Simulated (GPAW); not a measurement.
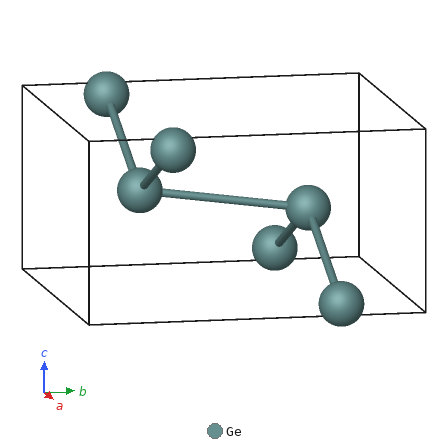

System: Ge, space group Imma (No. 74). The picture shows the conventional cell.

Starting cell:
```
Ge
1.0
    -2.49590    2.65086    1.43695
     2.49590   -2.65086    1.43695
     2.49590    2.65086   -1.43695
Ge
2
Direct
  0.31406 0.06406 0.25000
  0.68594 0.93594 0.75000
```

Method: PAW DFT in plane waves, on a grid or in atomic orbitals, no spin polarisation; energies at scaled volumes of the given cell, shape and fractions fixed, counted from the fit's minimum, third-order Birch-Murnaghan fit (GPAW 26.7.0). Level: LDA.

- k mesh: 9×9×9
- occupations: Fermi–Dirac
- smearing width: 0.05 eV
- potentials: GPAW PAW data sets (gpaw data 1.2.1)
- wave cutoff: 600 eV
- program settings: basis pw

Describe the result: the energy and pressure against volume. The volume takes the values 17.87, 18.25, 18.63, 19.01, 19.39, 19.78, 20.16 Å³/atom.

A third-order Birch–Murnaghan fit gives V0 = 17.94 Å³/atom, B0 = 82.4 GPa and B′ = 4.5. The energy rises from 0.07 meV/atom at volume 17.87 Å³/atom to 56.66 meV/atom at 20.16 Å³/atom. The pressure falls from 0.28 GPa at volume 17.87 Å³/atom to −7.41 GPa at 20.16 Å³/atom, and changes sign near 17.94 Å³/atom.

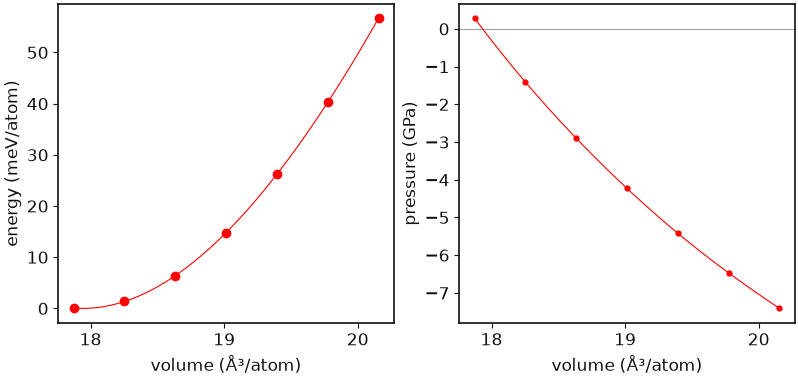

Note: the fit and the printed pressures don't fully agree, or the minimum lies near the end of the range; shape and atomic fractions are frozen while scaling, which makes layered, chain and framework solids too stiff.

The LDA equation of state behind this (2 atoms in its input) took 4.8 min (wall time) on one thread of Arm Neoverse V2. The host was shared with other jobs.
